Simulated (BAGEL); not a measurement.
**AsH3 (arsine): HF/cc-pVTZ (density fitting with qzvpp-jkfit)**

What is the electronic atomisation energy of AsH3 (arsine) at HF/cc-pVTZ (density fitting with qzvpp-jkfit)? 

Program for the calculation: BAGEL 1.2.2.

12 further runs of the same task are left out: 1 that didn't finish, 11 set aside as unsound or not needed.

**What was measured.**

From NIST CCCBDB, for the gas: dipole moment 0.2 D.

The runs below are set against these values where they give the same quantity.

### 1 The molecule

AsH3 has 4 atoms, charge 0, and is taken as a singlet. SMILES: `[AsH3]`. Geometry: relaxed at PBE0-D4/def2-TZVP.

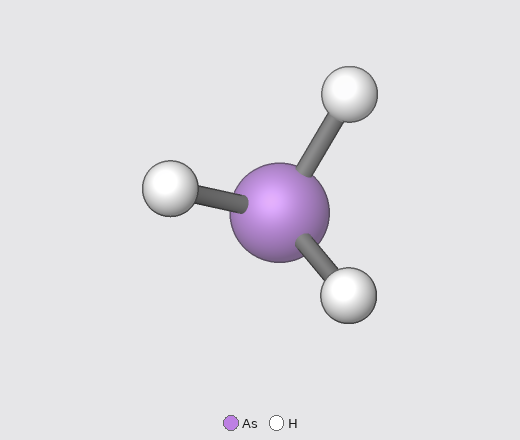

Viewed from a chosen angle; arsenic purple, hydrogen white.

### 2 A single-point energy at HF/cc-pVTZ (density fitting with qzvpp-jkfit)

hf.json reads:

```json
{ "bagel" : [

{
  "title" : "molecule",
  "basis" : "cc-pvtz.json",
  "df_basis" : "qzvpp-jkfit",
  "angstrom" : true,
  "geometry" : [
    { "atom" : "As", "xyz" : [   -0.215800,    0.487600,   -0.346000 ] },
    { "atom" : "H", "xyz" : [    0.349900,    0.630300,    1.059400 ] },
    { "atom" : "H", "xyz" : [   -1.068000,   -0.705500,    0.061100 ] },
    { "atom" : "H", "xyz" : [    0.933900,   -0.412500,   -0.774500 ] }
  ]
},
{ "title" : "hf" },
{ "title" : "print", "file" : "orbitals.molden", "orbitals" : true }

]}
```

The basis set cc-pVTZ is read from a file made from the Basis Set Exchange's data (not shown).

Command:

```
$ BAGEL_NUM_THREADS=1 BAGEL hf.json > hf.out
```

The program printed:

```text
* using 1 threads per process

  ===============================================================
  ===============================================================

  *** Geometry ***

  { "atom" : "As", "xyz" : [     -0.407803,      0.921430,     -0.653845 ] },
  { "atom" : "H", "xyz" : [      0.661215,      1.191094,      2.001976 ] },
  { "atom" : "H", "xyz" : [     -2.018228,     -1.333202,      0.115462 ] },
  { "atom" : "H", "xyz" : [      1.764815,     -0.779512,     -1.463593 ] },

  Number of auxiliary basis functions:      320

  Since a DF basis is specified, we compute 2- and 3-index integrals:
    o Being stored without compression. Storage requirement is 0.018 GB

  Number of basis functions:       85
  Number of electrons      :       36

    * METHOD: MOLECULE                             0.11

  *** RHF ***

  === Nuclear Repulsion ===
    35.1531779366

      * DIIS with orbital gradients will be used.

  === RHF iteration (cc-pvtz.json) ===
      0      -2235.94336239          0.00790879           0.03
      1      -2235.96958395          0.00267403           0.03
      2      -2235.97310115          0.00069566           0.03
      3      -2235.97333444          0.00018455           0.03
      4      -2235.97335225          0.00003096           0.03
      5      -2235.97335282          0.00000336           0.02
      6      -2235.97335282          0.00000085           0.02
      7      -2235.97335282          0.00000013           0.03
      8      -2235.97335282          0.00000004           0.03
      9      -2235.97335282          0.00000001           0.03
     10      -2235.97335282          0.00000000           0.03
    * SCF iteration converged.

    * Permanent dipole moment:
           (   -0.046612,     0.105377,    -0.074769) a.u.

    * METHOD: HF                                   0.42

    * METHOD: PRINT                                0.01

  ===============================================================
```

Wall time 0.68 s (1 thread of Arm Neoverse V2, shared host).

### 3 The As atom

job.json reads:

```json
{ "bagel" : [

{
  "title" : "molecule",
  "basis" : "cc-pvtz.json",
  "df_basis" : "qzvpp-jkfit",
  "angstrom" : true,
  "geometry" : [
    { "atom" : "As", "xyz" : [       0.000000,       0.000000,       0.000000 ] }
  ]
},

{ "title" : "uhf", "charge" : 0, "nopen" : 3 },

{ "title" : "print", "file" : "orbitals.molden", "orbitals" : true }

]}
```

The basis set cc-pVTZ is read from a file made from the Basis Set Exchange's data (not shown).

Run the same way, it converges to -2234.23715 Eh (log not shown).

### 4 The H atom at the same level

input.json reads:

```json
{ "bagel": [

{
  "title": "molecule",
  "basis": "cc-pvtz.json",
  "df_basis": "qzvpp-jkfit",
  "angstrom": true,
  "geometry": [
    { "atom": "H", "xyz": [    0.000000,    0.000000,    0.000000 ] }
  ]
},
{ "title": "uhf", "nopen": 1 },
{ "title": "print", "file": "orbitals.molden", "orbitals": true }

]}
```

The basis set cc-pVTZ is read from a file made from the Basis Set Exchange's data (not shown).

Command:

```
$ BAGEL_NUM_THREADS=1 BAGEL input.json > input.out
```

The program printed:

```text
* using 1 threads per process

  ===============================================================
  ===============================================================

  *** Geometry ***

  { "atom" : "H", "xyz" : [      0.000000,      0.000000,      0.000000 ] },

  Number of auxiliary basis functions:       18

  Since a DF basis is specified, we compute 2- and 3-index integrals:
    o Being stored without compression. Storage requirement is 0.000 GB

  Number of basis functions:       14
  Number of electrons      :        1

    * METHOD: MOLECULE                             0.01

  *** Open-shell HF ***

  === Nuclear Repulsion ===
     0.0000000000

      * DIIS with orbital gradients will be used.

  === UHF iteration (cc-pvtz.json) ===
      0         -0.48453421          0.01397600           0.00
      1         -0.49751359          0.00547385           0.00
      2         -0.49946456          0.00212131           0.00
      3         -0.49980978          0.00001121           0.00
      4         -0.49980981          0.00000145           0.00
      5         -0.49980981          0.00000000           0.00
    * SCF iteration converged.

    * S^2 (UHF) is 0.7500

    * Permanent dipole moment:
           (   -0.000000,     0.000000,    -0.000000) a.u.

    * METHOD: UHF                                  0.01

    * METHOD: PRINT                                0.00

  ===============================================================
```

It took 0.14 s on 1 thread of Arm Neoverse V2, shared host.

### 5 Summary of results

Level: HF/cc-pVTZ (density fitting with qzvpp-jkfit).

| quantity | value |
| --- | --- |
| molecule: total energy | -2235.97335 Eh |
| molecule: dipole moment | 0.35 D |
| molecule: HOMO energy | -10.38 eV |
| molecule: LUMO energy | 3.57 eV |
| molecule: HOMO–LUMO gap | 13.96 eV |
| As atom: total energy | -2234.23715 Eh |
| As atom: dipole moment | 0.00 D |
| As atom: ⟨S²⟩ | 3.751 |
| H atom: total energy | -0.49981 Eh |
| H atom: dipole moment | 0.00 D |
| H atom: ⟨S²⟩ | 0.750 |
| electronic atomisation energy | 6.443 eV |

In words: Taking the molecule apart into free atoms costs 6.44 eV (149 kcal/mol), before zero-point energy and without spin-orbit coupling. Hartree–Fock lacks the correlation of the bonding pairs, which as a rule makes this value much too low; in minimal bases other errors can mask that. At HF/cc-pVTZ: The measured dipole moment is 0.20 D (NIST CCCBDB); the computed value is 0.15 D (75 %) too high.
